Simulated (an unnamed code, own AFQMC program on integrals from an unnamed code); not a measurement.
# RuO+ (quartet): AFQMC on the coupled-cluster ladder, def2-TZVP, part 2 of 2

unnamed code, Gaussian basis, and an in-house AFQMC program on its integrals; all values are calculated; def2-TZVP, frozen cores.

## 9. CCSDT(Q) on UHF

Input file in.yaml:

```yaml
crystal:
  periodic: [false, false, false]
  atoms:
    - {symbol: Ru, position_ang: [0.000000, 0.000000, 0.000000]}
    - {symbol: O, position_ang: [0.000000, 0.000000, 1.666400]}
basis:
  gaussian: {orbitals: def2-TZVP}
total_charge: 1
magnetization: {spin_polarized: true, initial_magnetization: 3}
correlation: {method: ccsdt_q, electrons: outside_noble_gas}
```

Started as:

```console
> dft run in.yaml --threads 1 --pin off --events-out ev --progress --plain --max-ram 16896MiB --backend cuda --devices 0, --max-vram 18GiB
```

The log of the run, shortened:

```text
Functional definition: HF
  name "HF"
  cite "Fock, Z. Phys. 61, 126 (1930) doi:10.1007/BF01340294"
  parent pbe
[...]
999 factors; integrals over basis functions are off by at most 1.9e-7 eV
[...]
mean field -4590.15753659 eV, -168.6851781490 hartree, gradient 1.7e-9 eV, S^2 4.525007; 52 other end points of the search recorded, 0 dependent functions left out
determinant -4590.15753659 eV, -168.6851781490 hartree, with singles and doubles -4600.49826503 eV, -169.0651929100 hartree
determinant -4590.15358132 eV, -168.6850327955 hartree, with singles and doubles -4600.49267211 eV, -169.0649873740 hartree
determinant -4589.98210563 eV, -168.6787311803 hartree, with singles and doubles -4601.06284088 eV, -169.0859406899 hartree
determinant -4589.73681671 eV, -168.6697169786 hartree, with singles and doubles -4601.03351072 eV, -169.0848628266 hartree
[...]
determinant -4589.98210563 eV, -168.6787311803 hartree, with singles and doubles -4601.12557470 eV, -169.0882461154 hartree
determinant -4589.73681671 eV, -168.6697169786 hartree, with singles and doubles -4601.08396953 eV, -169.0867171534 hartree
determinant -4589.60793758 eV, -168.6649807581 hartree, with singles and doubles -4601.10201566 eV, -169.0873803365 hartree
[...]
5 core orbitals not correlated: weight in the atoms' cores, before any rotation towards them, 0.991 or more for the frozen orbitals, at most 0.006 for the correlated occupied ones
reference -4589.73681671 eV, -168.6697169786 hartree; 8, 5 occupied and 58, 61 virtual orbitals, 999 factors
second order -10.60659287 eV of doubles, -0.00000000 eV of singles
cycle   1  -10.05183013 eV  change    5.5e-1 eV  update   1.9e-1
[...]
cycle  45  -11.98475489 eV  change   -1.4e-7 eV  update   1.2e-6
perturbative correction -0.11589864 eV, -0.0042591965 hartree
Total energy: -4601.83747024 eV, -169.1144077939 hartree
```

Run time: 89 s. Hardware: 1 × NVIDIA H100 80GB HBM3 with 1 thread of AMD EPYC 7R13 (Zen 3), shared host; peak host memory 1.6 GiB.

From the report: ⟨S²⟩ of the determinant 3.854 (pure quartet: 3.75); correlation -12.1007 eV; T1 0.099; largest double amplitude 0.08.

## 10. CCSD(T) on UHF

Input file in.yaml:

```yaml
crystal:
  periodic: [false, false, false]
  atoms:
    - {symbol: Ru, position_ang: [0.000000, 0.000000, 0.000000]}
    - {symbol: O, position_ang: [0.000000, 0.000000, 1.666400]}
basis:
  gaussian: {orbitals: def2-TZVPP}
total_charge: 1
magnetization: {spin_polarized: true, initial_magnetization: 3}
correlation: {method: ccsd_t, electrons: outside_noble_gas}
```

Launched as before.

The log of the run, shortened:

```text
Functional definition: HF
  name "HF"
  cite "Fock, Z. Phys. 61, 126 (1930) doi:10.1007/BF01340294"
  parent pbe
[...]
607 factors; integrals over basis functions are off by at most 9.7e-4 eV
[...]
mean field -4590.28081969 eV, -168.6897087196 hartree, gradient 2.6e-6 eV, S^2 4.525012; 46 other end points of the search recorded, 0 dependent functions left out
determinant -4590.28081969 eV, -168.6897087196 hartree, with singles and doubles -4601.53347118 eV, -169.1032360344 hartree
determinant -4590.27741878 eV, -168.6895837385 hartree, with singles and doubles -4601.53614336 eV, -169.1033342351 hartree
determinant -4590.13528165 eV, -168.6843602952 hartree, with singles and doubles -4602.12297929 eV, -169.1249000581 hartree
determinant -4589.88116218 eV, -168.6750215770 hartree, with singles and doubles -4602.15772781 eV, -169.1261770425 hartree
[...]
determinant -4589.88116218 eV, -168.6750215770 hartree, with singles and doubles -4602.13173317 eV, -169.1252217570 hartree
determinant -4589.85850831 eV, -168.6741890626 hartree, with singles and doubles -4602.15496520 eV, -169.1260755184 hartree
[...]
5 core orbitals not correlated: weight in the atoms' cores, before any rotation towards them, 0.991 or more for the frozen orbitals, at most 0.006 for the correlated occupied ones
reference -4589.88116219 eV, -168.6750215775 hartree; 8, 5 occupied and 74, 77 virtual orbitals, 607 factors
second order -11.64766184 eV of doubles, -0.00000000 eV of singles
cycle   1  -12.25058991 eV  change   -1.9e-5 eV  update   9.5e-5
[...]
cycle   4  -12.25057637 eV  change    4.5e-6 eV  update   1.1e-5
perturbative correction -0.71931144 eV, -0.0264342079 hartree
WARN: the results are in doubt because among natural orbitals full CI differs from the method by -0.089 eV
Total energy: -4602.85105001 eV, -169.1516561632 hartree
In doubt: among natural orbitals full CI differs from the method by -0.089 eV
```

It took 79 s on 1 × NVIDIA H100 80GB HBM3 with 1 thread of AMD EPYC 7R13 (Zen 3), shared host; peak host memory 1.6 GiB.

From the report: ⟨S²⟩ of the determinant 3.878 (pure quartet: 3.75); correlation -12.9699 eV; T1 0.093; largest double amplitude 0.06. Mind the lines of doubt at the end of the log.

## 11. CCSD(T) on UHF

in.yaml: that of step 10 with these lines changed.

```diff
@@ -6,3 +6,3 @@
 basis:
-  gaussian: {orbitals: def2-TZVPP}
+  gaussian: {orbitals: "def2-QZVPP.json"}
 total_charge: 1
```

Launched as before.

The log of the run, shortened:

```text
Functional definition: HF
  name "HF"
  cite "Fock, Z. Phys. 61, 126 (1930) doi:10.1007/BF01340294"
  parent pbe
[...]
971 factors; integrals over basis functions are off by at most 1.2e-3 eV
[...]
mean field -4590.46320855 eV, -168.6964113867 hartree, gradient 2.7e-6 eV, S^2 4.525897; 45 other end points of the search recorded, 0 dependent functions left out
determinant -4590.46320855 eV, -168.6964113867 hartree, with singles and doubles -4602.44347145 eV, -169.1366779275 hartree
determinant -4590.45999189 eV, -168.6962931765 hartree, with singles and doubles -4602.44064678 eV, -169.1365741230 hartree
determinant -4590.31303247 eV, -168.6908925175 hartree, with singles and doubles -4603.04036613 eV, -169.1586134024 hartree
determinant -4590.05929359 eV, -168.6815677856 hartree, with singles and doubles -4603.07387597 eV, -169.1598448662 hartree
[...]
determinant -4590.31303247 eV, -168.6908925175 hartree, with singles and doubles -4603.02293489 eV, -169.1579728161 hartree
determinant -4590.05929359 eV, -168.6815677856 hartree, with singles and doubles -4602.97950064 eV, -169.1563766369 hartree
determinant -4590.03410821 eV, -168.6806422400 hartree, with singles and doubles -4603.00796142 eV, -169.1574225514 hartree
5 core orbitals not correlated: weight in the atoms' cores, before any rotation towards them, 0.991 or more for the frozen orbitals, at most 0.006 for the correlated occupied ones
reference -4590.05929359 eV, -168.6815677856 hartree; 8, 5 occupied and 132, 135 virtual orbitals, 971 factors
second order -12.41228293 eV of doubles, -0.00000000 eV of singles
cycle   1  -12.92020487 eV  change    2.2e-6 eV  update   3.0e-6
perturbative correction -0.80426051 eV, -0.0295560287 hartree
WARN: the results are in doubt because among natural orbitals full CI differs from the method by -0.090 eV
Total energy: -4603.78375897 eV, -169.1859325856 hartree
In doubt: among natural orbitals full CI differs from the method by -0.090 eV
```

Wall time 75 s (1 × NVIDIA H100 80GB HBM3 with 1 thread of AMD EPYC 7R13 (Zen 3), shared host); peak host memory 1.6 GiB.

From the report: ⟨S²⟩ of the determinant 3.899 (pure quartet: 3.75); correlation -13.7245 eV; T1 0.094; largest double amplitude 0.06. The program marks this result as in doubt; its last lines say why.

## 12. Phaseless AFQMC, CISD trial on UHF

It reads the integrals that the CCSD(T) run on this determinant wrote.

Started as:

```console
> afqmc ham --method phaseless --trial cisd --walkers 3500 --populations 20 --least-time 60 --time-step 0.005 --steps-per-block 50 --equilibration-blocks 40 --max-blocks 4000 --target-error 0.00021 --factor-cut 1e-05 --start spin_pure --seed 5126 --release-times 0.24,0.6,1.2,1.8,2.6 --release-step 0.04 --release-every 3 --taylor-order 6
```

The log of the run:

```text
orbitals 66  electrons 8 5  factors 512 of 580
reference energy -168.66971454 Eh
CCSD correlation -0.41700054 Eh in 21 cycles, weight of the determinant in the CISD state 0.6897
energy of the start -169.077076 Eh
 block  time / (1/Eh)  mean weight  energy / Eh
     1     0.250  1.0002  -169.081827
     2     0.500  1.0002  -169.091849
     3     0.750  0.9996  -169.096775
     4     1.000  1.0000  -169.100827
     5     1.250  1.0001  -169.102840
     6     1.500  0.9997  -169.104915
     7     1.750  0.9996  -169.105221
     8     2.000  0.9998  -169.105426
     9     2.250  1.0001  -169.106220
    10     2.500  0.9997  -169.103550
    13     3.250  0.9997  -169.107119
    17     4.250  1.0003  -169.104394
    21     5.250  0.9996  -169.108969
    25     6.250  0.9998  -169.109181
    29     7.250  1.0000  -169.113883
    33     8.250  0.9997  -169.109313
    37     9.250  0.9996  -169.109421
    41    10.250  1.0001  -169.109935
    45    11.250  1.0003  -169.110199
    49    12.250  1.0001  -169.109078
    53    13.250  0.9992  -169.106318
    57    14.250  0.9997  -169.109307
    61    15.250  1.0001  -169.108562
    65    16.250  1.0001  -169.111525
    69    17.250  1.0003  -169.110661
    73    18.250  1.0004  -169.108099
    77    19.250  1.0004  -169.106777
    81    20.250  1.0001  -169.109997
    85    21.250  1.0002  -169.109339
    89    22.250  0.9999  -169.109741
    93    23.250  1.0004  -169.114837
    97    24.250  0.9998  -169.109888
   101    25.250  0.9996  -169.111453
   105    26.250  1.0004  -169.109125
   109    27.250  0.9996  -169.107276
   113    28.250  0.9997  -169.109346
   117    29.250  1.0001  -169.106536
   121    30.250  0.9990  -169.112351
   125    31.250  1.0006  -169.112654
   129    32.250  0.9998  -169.108366
   133    33.250  1.0005  -169.113272
   137    34.250  0.9999  -169.112449
   141    35.250  0.9999  -169.110154
   145    36.250  1.0005  -169.108662
   149    37.250  1.0007  -169.104754
   153    38.250  1.0001  -169.108661
   157    39.250  0.9996  -169.108698
   161    40.250  0.9997  -169.110718
   165    41.250  0.9996  -169.114761
   169    42.250  0.9998  -169.110711
error from the spread of 20 populations
released: time / (1/Eh)  energy / Eh  error  mean overlap
  0.24  -169.110236  0.000344  0.9965
  0.60  -169.111749  0.000342  0.9915
  1.20  -169.112447  0.000436  0.9829
  1.80  -169.112778  0.000626  0.9786
  2.60  -169.115433  0.001696  0.9683
energy -169.109591 +/- 0.000358 Eh
```

Hardware: 1 × NVIDIA H100 80GB HBM3 with 2 threads of AMD EPYC 7R13 (Zen 3), shared host.

Energy -4601.7064 ± 0.0098 eV. Caveats: constraint bias not in the error; error above the target; large difference.

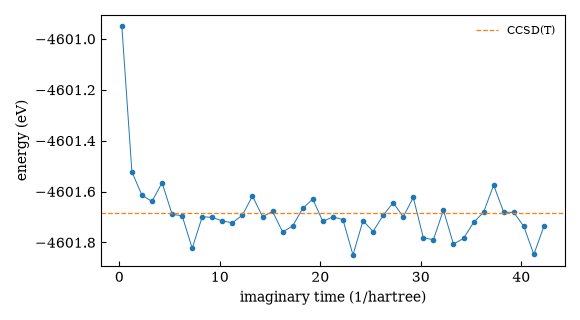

Block energies along the walk.

## 13. AFQMC on the ladder

On the UHF determinant, counted from CCSDT(Q) (a yardstick, not exact):

| level | energy (eV) | from CCSDT(Q) (kJ/mol) | statistical error (kJ/mol) |
| --- | --- | --- | --- |
| HF | -4589.7368 | +1167.5 |  |
| MP2 | -4600.3433 | +144.2 |  |
| CCSD | -4601.0839 | +72.7 |  |
| CCSD(T) | -4601.6855 | +14.7 |  |
| CCSDT(Q) | -4601.8375 | 0.0 |  |
| Phaseless AFQMC, CISD trial, step 0.005, 3500 walkers | -4601.7064 | +12.6 | 0.9 |

The functionals' totals stand on their own zeros and serve differences with other points: PBE -4618.170 eV; r2SCAN -4619.551 eV; PBE0 -4616.841 eV; B3LYP -4620.176 eV; wB97M-V -4616.337 eV; B2PLYP -4613.141 eV.

## 14. Summary of results

What follows sums up all 2 parts.

```
                                        quantity               value
                    CCSD(T) on UHF from CCSDT(Q)        +14.7 kJ/mol
Phaseless AFQMC, CISD trial on UHF from CCSDT(Q)  +12.6 ± 0.9 kJ/mol
```

On UHF the phaseless walk with the CISD trial lies +12.6 kJ/mol from CCSDT(Q), 13 times its error bar. Error bars are statistical and leave out the constraint, the time step and what remains of the start. Ru carries a core potential, and spin-orbit coupling is left out.
